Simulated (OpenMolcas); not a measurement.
**Ag⁴⁺ among point charges: CASSCF and CASPT2 levels and susceptibility**

Aim: the splitting of the states of Ag⁴⁺ in the field of 6 point charges, its lowest levels with spin-orbit coupling and its magnetic susceptibility.

Program: OpenMolcas 26.06. Level of theory: state-averaged CASSCF and CASPT2, spin-orbit coupling by RASSI with atomic mean-field integrals. These are calculated values, not measurements, unless marked.

**1. The system**

| Item | Value |
| --- | --- |
| Species | Ag⁴⁺ (silver, Z = 47, 43 electrons) |
| Basis | ANO-RCC-VDZP [6s5p3d1f], 43 functions |
| Scalar Hamiltonian | DKH2, point nucleus |
| Inactive shells | 1s 2s 2p 3s 3p 3d 4s 4p |
| Active space | 7 electrons in 5 orbitals (4d) |
| Some configurations of this space | 4d7 |
| Orbitals | optimised for each spin and parity, averaged over all roots |

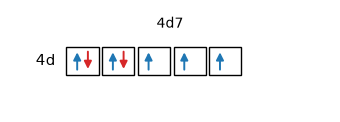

The shells outside the core, filled by Hund's rule for the drawing.

The ion sits among 6 point charges of -1.36 e arranged as an octahedron (Oh), 2.05 Å from the ion.

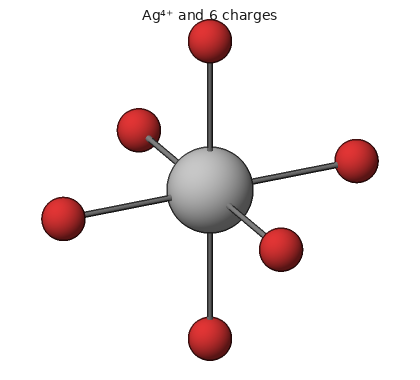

The ion and the point charges (red).

The work runs as a chain of OpenMolcas steps in one folder; each step below is one input file. Labels, J, g values, rates, χT and fits are worked out afterwards by a script from the matrices that RASSI stores. The input lists half of the charges; inversion (Group=XYZ) makes the rest.

**2. Basis and integrals**

Contents of a.inp:

```
&GATEWAY
Coord
1

Ag 0.0 0.0 0.0
Basis=ANO-RCC-VDZP
Group=XYZ
NoMove
AngMom=0.0 0.0 0.0
AMFI
XField
3 Angstrom 0
2.050000 0.000000 0.000000 -1.360000
0.000000 2.050000 0.000000 -1.360000
0.000000 0.000000 2.050000 -1.360000
&SEWARD
```

Launch:

```bash
> OMP_NUM_THREADS=1 MOLCAS_MEM=1689 MOLCAS_PROJECT=a pymolcas a.inp > a.log
```

The program printed:

```text
Basis set label: AG.ANO-RCC...6S5P3D1F.

      Electronic valence basis set:
      ------------------
      Associated Effective Charge  47.000000 au
      Associated Actual Charge     47.000000 au
      Nuclear Model: Point charge

      Shell  nPrim  nBasis  Cartesian Spherical Contaminant
         s      21       6        X
         p      18       5        X
         d      13       3                 X
         f       6       1                 X
                  Relativistic Douglas-Kroll-Hess integrals:
                    - DKH order of Hamiltonian: 2
                    - DKH order of Properties : 0
                  Atomic mean-field integrals
```

**3. CASSCF: quartets of even parity, 10 roots**

Contents of a.inp:

```
&RASSCF
FileOrb=start.orb
Symmetry=1
Spin=4
nActEl=7 0 0
Inactive=9 9
Ras2=5 0
CIRoot=10 10 1
SDav=10
CIMx=300
Iter=120 100
PrWF=0.3
OrbListing=Nothing
MaxOrb=0
>>> COPY $Project.JobIph JOB001
```

start.orb holds the contracted functions of the basis, ordered by shell, or the orbitals of the step before.

The program printed (excerpt; [...] marks lines left out):

```text
[...]
      Number of active orbitals                  5
[...]
      Spin quantum number                      1.5
[...]
      Active orbitals                            5   0
[...]
      Number of CSFs                            10
      Number of root(s) required                10
[...]
      Convergence after  8 iterations
[...]
      Natural orbitals and occupation numbers for root  1
      sym 1:   1.892025   1.892025   1.000000   1.107975   1.107975
      Natural orbitals and occupation numbers for root  2
      sym 1:   1.865392   1.134608   1.134608   1.865392   1.000000
      Natural orbitals and occupation numbers for root  3
      sym 1:   1.112290   1.887710   1.000000   1.887710   1.112290
::    RASSCF root number  1 Total energy:  -5316.29625911
::    RASSCF root number  2 Total energy:  -5316.29625911
::    RASSCF root number  3 Total energy:  -5316.29625911
[...]
::    RASSCF root number  7 Total energy:  -5316.26640150
::    RASSCF root number  8 Total energy:  -5316.21223815
::    RASSCF root number  9 Total energy:  -5316.21223815
::    RASSCF root number 10 Total energy:  -5316.21223815
```

**4. Reference wave functions, doublets of even parity, 40 roots**

Contents of a.inp:

```
&RASSCF
FileOrb=start.orb
Symmetry=1
Spin=2
nActEl=7 0 0
Inactive=9 9
Ras2=5 0
CIRoot=40 40 1
SDav=40
CIMx=300
Iter=120 100
PrWF=0.3
OrbListing=Nothing
MaxOrb=0
>>> COPY $Project.JobIph JOB002
```

Launch:

```bash
> OMP_NUM_THREADS=1 MOLCAS_MEM=1689 MOLCAS_PROJECT=a pymolcas a.inp > a.log
```

The program printed (excerpt; [...] marks lines left out):

```text
[...]
      Number of active orbitals                  5
[...]
      Spin quantum number                      0.5
[...]
      Active orbitals                            5   0
[...]
      Number of CSFs                            40
      Number of root(s) required                40
[...]
      Convergence after  7 iterations
[...]
      Natural orbitals and occupation numbers for root  1
      sym 1:   0.353278   1.886060   1.860635   1.826950   1.073076
      Natural orbitals and occupation numbers for root  2
      sym 1:   1.888814   0.353278   1.855128   1.829703   1.073076
      Natural orbitals and occupation numbers for root  3
      sym 1:   1.549372   1.090519   1.494224   1.626895   1.238990
::    RASSCF root number  1 Total energy:  -5316.22038647
::    RASSCF root number  2 Total energy:  -5316.22038647
::    RASSCF root number  3 Total energy:  -5316.21196786
[...]
::    RASSCF root number 27 Total energy:  -5316.16782004
::    RASSCF root number 28 Total energy:  -5316.16782004
::    RASSCF root number 29 Total energy:  -5316.11025183
::    RASSCF root number 30 Total energy:  -5316.11025183
```

**5. RASSI: spin-orbit coupling between the states**

Contents of a.inp:

```
&RASSI
NrOfJobIphs=2 10 40
1 2 3 4 5 6 7 8 9 10
1 2 3 4 5 6 7 8 9 10 11 12 13 14 15 16 17 18 19 20 21 22 23 24 25 26 27
28 29 30 31 32 33 34 35 36 37 38 39 40
IphNames
JOB001
JOB002
EJob
SpinOrbit
DIPRint=1.0
SOCoupling=1000.0
Subsets=2
Property=9
'ANGMOM' 1 'ANGMOM' 2 'ANGMOM' 3 'MLTPL  1' 1 'MLTPL  1' 2 'MLTPL  1' 3
'AMFI' 1 'AMFI' 2 'AMFI' 3
SOProperty=3
'ANGMOM' 1 'ANGMOM' 2 'ANGMOM' 3
```

Launch:

```bash
> OMP_NUM_THREADS=1 MOLCAS_MEM=1689 MOLCAS_PROJECT=a pymolcas a.inp > a.log
```

The program printed:

```text
SPIN-FREE ENERGIES:
  (Shifted by EMIN (a.u.) =      -5316.2962591097)

 SF State       Relative EMIN(au)   Rel lowest level(eV)    D:o, cm**(-1)      L_eff

     1             0.0000000000        0.0000000000              0.0000         3.0
     2             0.0000000000        0.0000000000              0.0000         3.0
     3             0.0000000000        0.0000000000              0.0000         3.0
     4             0.0135277570        0.3681090196           2968.9995         3.0
     5             0.0135277570        0.3681090196           2968.9995         3.0
     6             0.0135277570        0.3681090196           2968.9995         3.0
     7             0.0298576143        0.8124670764           6552.9889         3.0
    11             0.0758726393        2.0645996943          16652.1195         4.0
    12             0.0758726393        2.0645996943          16652.1195         4.0
    10             0.0840209598        2.2863267901          18440.4692         1.0
     8             0.0840209598        2.2863267901          18440.4692         1.0
     9             0.0840209598        2.2863267901          18440.4692         1.0
    13             0.0842912509        2.2936817863          18499.7912         4.0
    14             0.0842912509        2.2936817863          18499.7912         4.0
    15             0.0842912509        2.2936817863          18499.7912         4.0
    16             0.0846109138        2.3023802551          18569.9491         4.2
    17             0.0846109138        2.3023802551          18569.9491         4.2
    18             0.0846109138        2.3023802551          18569.9491         4.2
    19             0.0915956111        2.4924435527          20102.9130         4.0
    20             0.1067150953        2.9038656763          23421.2562         2.8
    21             0.1067150953        2.9038656763          23421.2562         2.8
    22             0.1067150953        2.9038656763          23421.2562         2.8
    23             0.1118358788        3.0432092950          24545.1383         4.9
    24             0.1118358788        3.0432092950          24545.1383         4.9
    25             0.1118358788        3.0432092950          24545.1383         4.9
    26             0.1125143208        3.0616706412          24694.0391         4.6
    27             0.1125143208        3.0616706412          24694.0391         4.6
    28             0.1125143208        3.0616706412          24694.0391         4.6
    29             0.1172843167        3.1914688425          25740.9322         4.8
    30             0.1172843167        3.1914688425          25740.9322         4.8
    31             0.1252362406        3.4078517160          27486.1777         4.1
    32             0.1252362406        3.4078517160          27486.1777         4.1
    33             0.1252362406        3.4078517160          27486.1777         4.1
    34             0.1267641149        3.4494272934          27821.5074         2.4
    35             0.1267641149        3.4494272934          27821.5074         2.4
    36             0.1284390705        3.4950051575          28189.1177         2.8
    37             0.1284390705        3.4950051575          28189.1177         2.8
    38             0.1284390705        3.4950051575          28189.1177         2.8
    39             0.1860072769        5.0615158567          40823.8785         3.0
    40             0.1860072769        5.0615158567          40823.8785         3.0
Eigenvalues of complex Hamiltonian:
   -----------------------------------
  (Shifted by EMIN (a.u.) =      -5316.2962591097)

 SO State       Relative EMIN(au)   Rel lowest level(eV)    D:o, cm**(-1)     J-value

     1            -0.0163610541        0.0000000000              0.0000         3.6
     2            -0.0163610541        0.0000000000              0.0000         3.6
     3            -0.0131533804        0.0872852483            704.0030         3.9
     4            -0.0131533804        0.0872852482            704.0030         3.1
     5            -0.0131533804        0.0872852483            704.0030         3.8
     6            -0.0131533804        0.0872852482            704.0030         3.2
     7            -0.0067018420        0.2628405518           2119.9520         3.4
     8            -0.0067018420        0.2628405518           2119.9520         3.4
     9            -0.0067018420        0.2628405518           2119.9520         3.4
    10            -0.0067018420        0.2628405518           2119.9520         3.4
    11             0.0039499658        0.5526910081           4457.7536         2.6
    12             0.0039499658        0.5526910081           4457.7536         2.6
    13             0.0102537023        0.7242244176           5841.2639         2.8
    14             0.0102537023        0.7242244177           5841.2639         2.8
    15             0.0102537023        0.7242244177           5841.2639         2.8
    16             0.0102537023        0.7242244176           5841.2639         2.8
    17             0.0113169520        0.7531569137           6074.6202         2.8
    18             0.0113169520        0.7531569137           6074.6202         2.8
    19             0.0182483113        0.9417688095           7595.8777         2.2
    20             0.0182483113        0.9417688095           7595.8777         2.2
    21             0.0189356218        0.9604714824           7746.7249         1.9
    22             0.0189356218        0.9604714824           7746.7249         2.0
    23             0.0189356218        0.9604714825           7746.7249         1.7
    24             0.0189356218        0.9604714825           7746.7249         1.8
    25             0.0350023934        1.3976706097          11272.9737         2.0
    26             0.0350023934        1.3976706097          11272.9737         1.6
    27             0.0350023934        1.3976706097          11272.9737         1.6
    28             0.0350023934        1.3976706097          11272.9737         2.0
    29             0.0687855514        2.3169571711          18687.5199         3.4
    30             0.0687855514        2.3169571711          18687.5199         3.4
    31             0.0687855514        2.3169571711          18687.5199         3.4
    32             0.0687855514        2.3169571711          18687.5199         3.4
    33             0.0732776482        2.4391933509          19673.4211         1.8
    34             0.0732776482        2.4391933509          19673.4211         1.8
    35             0.0732776482        2.4391933509          19673.4211         1.7
    36             0.0732776482        2.4391933509          19673.4211         1.7
    37             0.0759452136        2.5117815026          20258.8841         3.7
    38             0.0759452136        2.5117815026          20258.8841         3.7
    39             0.0759452136        2.5117815026          20258.8841         2.9
    40             0.0759452136        2.5117815026          20258.8841         2.9
    41             0.0762720988        2.5206765023          20330.6271         2.0
Weights of the five most important spin-orbit-free states for each spin-orbit state.

 SO State  Total energy (au)           Spin-free states, spin, and weights
 -------------------------------------------------------------------------------------------------------
    1        -0.016361       3 1.5  0.3070    2 1.5  0.3070    1 1.5  0.3070    5 1.5  0.0180    4 1.5  0.0180
    2        -0.016361       2 1.5  0.3070    3 1.5  0.3070    1 1.5  0.3070    4 1.5  0.0180    5 1.5  0.0180
    3        -0.013153       3 1.5  0.2801    1 1.5  0.2496    2 1.5  0.2087    6 1.5  0.0888    5 1.5  0.0816
    4        -0.013153       2 1.5  0.3311    1 1.5  0.2198    3 1.5  0.1874    4 1.5  0.0983    5 1.5  0.0727
    5        -0.013153       1 1.5  0.3008    3 1.5  0.2758    2 1.5  0.1617    6 1.5  0.0951    5 1.5  0.0816
    6        -0.013153       2 1.5  0.2829    3 1.5  0.2412    1 1.5  0.2143    4 1.5  0.0945    5 1.5  0.0729
    7        -0.006702       1 1.5  0.1888    3 1.5  0.1771    2 1.5  0.1657    6 1.5  0.1298    5 1.5  0.1294
    8        -0.006702       2 1.5  0.1886    3 1.5  0.1773    1 1.5  0.1657    5 1.5  0.1330    4 1.5  0.1233
    9        -0.006702       2 1.5  0.1888    3 1.5  0.1770    1 1.5  0.1657    4 1.5  0.1368    6 1.5  0.1214
   10        -0.006702       1 1.5  0.1886    3 1.5  0.1773    2 1.5  0.1657    6 1.5  0.1312    4 1.5  0.1254
   11         0.003950       2 1.5  0.2814    3 1.5  0.2814    1 1.5  0.2814    5 1.5  0.0489    4 1.5  0.0489
   12         0.003950       2 1.5  0.2814    3 1.5  0.2814    1 1.5  0.2814    4 1.5  0.0489    5 1.5  0.0489
```

These steps: 10 s of run time, 1 thread of Arm Neoverse V1, shared host.

Spin-free states, with their symmetry labels:

| state | degeneracy | E (cm-1) | free-ion L (%) |
| --- | --- | --- | --- |
| 4T1 | 3 | 0 | F (99) |
| 4T2 | 3 | 2969 | F (100) |
| 4A2 | 1 | 6553 | F (100) |
| 2E | 2 | 16652 | G (71) |
| 4T1 | 3 | 18440 | P (99) |
| 2T2 | 3 | 18500 | G (94) |
| 2T1 | 3 | 18570 | G (83) |
| 2A1 | 1 | 20103 | G (100) |
| 2T1 | 3 | 23421 | P (68) |
| 2T1 | 3 | 24545 | H (89) |
| 2T2 | 3 | 24694 | H (80) |
| 2E | 2 | 25741 | H (81) |
| 2T1 | 3 | 27486 | H (64) |
| 2E | 2 | 27822 | D (85) |
| 2T2 | 3 | 28189 | D (80) |
| 2T2 | 3 | 40824 | F (99) |
| 2T1 | 3 | 40845 | F (98) |
| 2A2 | 1 | 41500 | F (100) |
| 2E | 2 | 63621 | D (100) |
| 2T2 | 3 | 63628 | D (99) |

With spin-orbit coupling:

```
E (cm-1)  Degeneracy  Label  2S+1               g
     0.0           2     Γ6     4  4.96 4.96 4.96
   704.0           4     Γ8     4                
    2120           4     Γ8     4                
    4458           2     Γ7     4  1.16 1.16 1.16
    5841           4     Γ8     4                
    6075           2     Γ6     4  2.98 2.98 2.98
    7596           2     Γ7     4  0.80 0.80 0.80
    7747           4     Γ8     4                
   11273           4     Γ8     4                
   18688           4     Γ8     2                
   19673           4     Γ8     4                
   20259           4     Γ8     2                
   20331           2     Γ7     4  2.59 2.59 2.59
   20628           4     Γ8     4                
   21649           2     Γ6     2  3.27 3.27 3.27
   22757           2     Γ6     4  2.46 2.46 2.46
   23261           4     Γ8     2                
   23672           2     Γ7     2  2.00 2.00 2.00
   23979           2     Γ6     2  1.93 1.93 1.93
   26735           4     Γ8     2                
   27299           4     Γ8     2                
   27345           2     Γ6     2  3.36 3.36 3.36
   27405           2     Γ7     2  3.21 3.21 3.21
   29133           4     Γ8     2
```

Principal g values are given for doublets only; a zero marks a field direction without first-order Zeeman splitting.

Powder χT (cm³ K/mol): 2.32 at 2 K, 2.34 at 5 K, 2.37 at 10 K, 2.43 at 20 K, 2.61 at 50 K, 2.91 at 100 K, 3.20 at 150 K, 3.48 at 200 K, 3.73 at 250 K, 3.95 at 300 K.

A ligand-field fit to the states below 45000 cm-1 gives 10Dq = 3427 cm-1, B = 1069 cm-1 and C = 4316 cm-1 (C/B = 4.04), with a deviation of 61 cm-1.

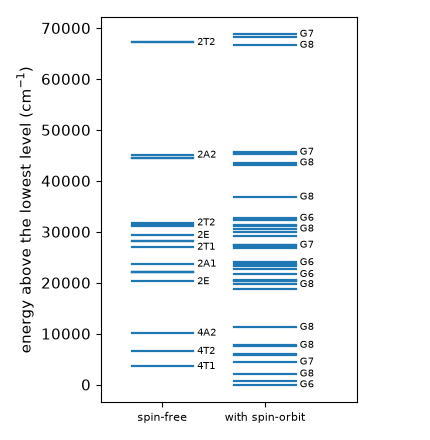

The states in the field without (left) and with (right) spin-orbit coupling.

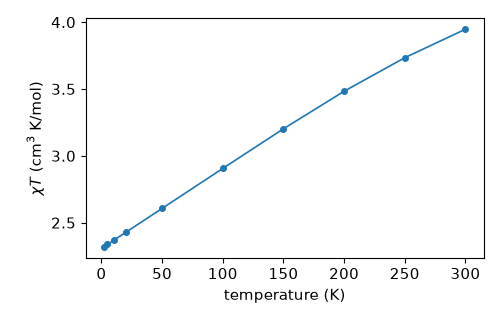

χT against temperature.

Orbitals of the lowest block (energies include the constant potential of the surroundings):

| shell | space | energy (hartree) | mean occupation | ⟨r²⟩ (bohr²) |
| --- | --- | --- | --- | --- |
| 1s | inactive | -941.9691 | 2.000 | 0.00127 |
| 2s | inactive | -141.8743 | 2.000 | 0.0213 |
| 2p | inactive | -127.0984 | 6.000 | 0.0169 |
| 3s | inactive | -27.3801 | 2.000 | 0.154 |
| 3p | inactive | -22.3888 | 6.000 | 0.155 |
| 3d | inactive | -14.4916 | 10.000 | 0.142 |
| 4s | inactive | -4.2347 | 2.000 | 0.943 |
| 4p | inactive | -2.6665 | 6.000 | 1.10 |
| 4d | RAS2 |  | 7.000 | 1.75 |

**6. CASPT2: IPEA 0.25, imaginary shift 0.1 (closed shells correlated: 4s 4p)**

Contents of a.inp:

```
>>> COPY JOB001 $Project.JobIph
&CASPT2
Multistate=10 1 2 3 4 5 6 7 8 9 10
NoMult
Frozen=8 6
IPEA=0.25
Imaginary=0.1
MaxIter=60
WThr=0.0 0.3 0.05
PrWF=0.5
NoMix
>>> COPY JOB002 $Project.JobIph
&CASPT2
Multistate=40 1 2 3 4 5 6 7 8 9 10 11 12 13 14 15 16 17 18 19 20 21 22
23 24 25 26 27 28 29 30 31 32 33 34 35 36 37 38 39 40
NoMult
Frozen=8 6
IPEA=0.25
Imaginary=0.1
MaxIter=60
WThr=0.0 0.3 0.05
PrWF=0.5
NoMix
```

Launch:

```bash
> OMP_NUM_THREADS=1 MOLCAS_MEM=1689 MOLCAS_PROJECT=a pymolcas a.inp > a.log
```

The program printed (excerpt; [...] marks lines left out):

```text
[...]
      Active orbitals                            5   0
[...]
      E2 (Variational):          -0.2448387685
      Total energy:           -5316.5410978782
[...]
::    CASPT2 Root  1     Total energy:  -5316.54109788
::    CASPT2 Root  2     Total energy:  -5316.54130889
[...]
::    CASPT2 Root 27     Total energy:  -5316.42285778
::    CASPT2 Root 28     Total energy:  -5316.42267256
::    CASPT2 Root 29     Total energy:  -5316.37055609
::    CASPT2 Root 30     Total energy:  -5316.37070148
```

This run: 3.4 s of run time, 1 thread of Arm Neoverse V1, shared host.

SS-CASPT2: lowest energy less the reference's lowest, -0.2449 hartree; reference weights 0.955 to 0.961.

States without spin-orbit coupling:

| state | degeneracy | E (cm-1) | free-ion L (%) |
| --- | --- | --- | --- |
| 4T1 | 3 | 0 | F (99) |
| 4T2 | 3 | 2967 | F (100) |
| 4A2 | 1 | 7166 | F (100) |
| 2E | 2 | 15868 | G (71) |
| 4T1 | 3 | 16849 | P (99) |
| 2T2 | 3 | 17153 | G (94) |
| 2T1 | 3 | 17341 | G (83) |
| 2A1 | 1 | 18747 | G (100) |
| 2T1 | 3 | 20403 | P (68) |
| 2T2 | 3 | 23376 | H (80) |
| 2T1 | 3 | 23556 | H (89) |
| 2E | 2 | 24819 | H (81) |
| 2E | 2 | 25435 | D (85) |
| 2T2 | 3 | 25987 | D (80) |
| 2T1 | 3 | 26133 | H (64) |
| 2T1 | 3 | 37431 | F (98) |
| 2T2 | 3 | 37431 | F (99) |
| 2A2 | 1 | 38074 | F (100) |
| 2T2 | 3 | 57945 | D (99) |
| 2E | 2 | 58094 | D (100) |

With spin-orbit coupling:

| E (cm-1) | Degeneracy | Label | 2S+1 | g |
| --- | --- | --- | --- | --- |
| 0 | 2 | Γ6 | 4 | 4.96 4.96 4.96 |
| 710 | 4 | Γ8 | 4 |  |
| 2150 | 4 | Γ8 | 4 |  |
| 4480 | 2 | Γ7 | 4 | 1.15 1.15 1.15 |
| 5940 | 4 | Γ8 | 4 |  |
| 6090 | 2 | Γ6 | 4 | 2.98 2.98 2.98 |
| 7590 | 2 | Γ7 | 4 | 0.81 0.81 0.81 |
| 7720 | 4 | Γ8 | 4 |  |
| 11650 | 4 | Γ8 | 4 |  |
| 17540 | 4 | Γ8 | 2 |  |
| 17870 | 4 | Γ8 | 2 |  |
| 18750 | 2 | Γ7 | 4 | 2.59 2.59 2.59 |
| 18940 | 4 | Γ8 | 4 |  |
| 19260 | 4 | Γ8 | 2 |  |
| 20140 | 2 | Γ6 | 2 | 3.14 3.14 3.14 |
| 21140 | 2 | Γ6 | 4 | 2.61 2.61 2.61 |
| 22110 | 4 | Γ8 | 2 |  |
| 22350 | 2 | Γ7 | 2 | 2.02 2.02 2.02 |
| 22710 | 2 | Γ6 | 2 | 2.04 2.04 2.04 |
| 24630 | 4 | Γ8 | 2 |  |
| 26110 | 2 | Γ7 | 2 | 3.26 3.26 3.26 |
| 26290 | 4 | Γ8 | 2 |  |
| 26340 | 2 | Γ6 | 2 | 3.27 3.27 3.27 |
| 27270 | 2 | Γ6 | 2 | 1.81 1.81 1.81 |

Powder χT (cm³ K/mol): 2.32 at 2 K, 2.34 at 5 K, 2.37 at 10 K, 2.42 at 20 K, 2.60 at 50 K, 2.90 at 100 K, 3.20 at 150 K, 3.48 at 200 K, 3.73 at 250 K, 3.94 at 300 K.

A ligand-field fit to the states below 45000 cm-1 gives 10Dq = 3499 cm-1, B = 954 cm-1 and C = 4051 cm-1 (C/B = 4.25), with a deviation of 449 cm-1.

**7. The methods side by side**

A. CASSCF
B. SS-CASPT2, IPEA 0.25, imaginary shift 0.1 (closed shells correlated: 4s 4p)

| method | ground state | first state of that spin (cm-1) | first gap with spin-orbit (cm-1) | χT at 300 K |
| --- | --- | --- | --- | --- |
| A | 4T1 | 4T2 2969 | 704.0 | 3.95 |
| B | 4T1 | 4T2 2967 | 706.2 | 3.94 |

[end of part 1 of 2]
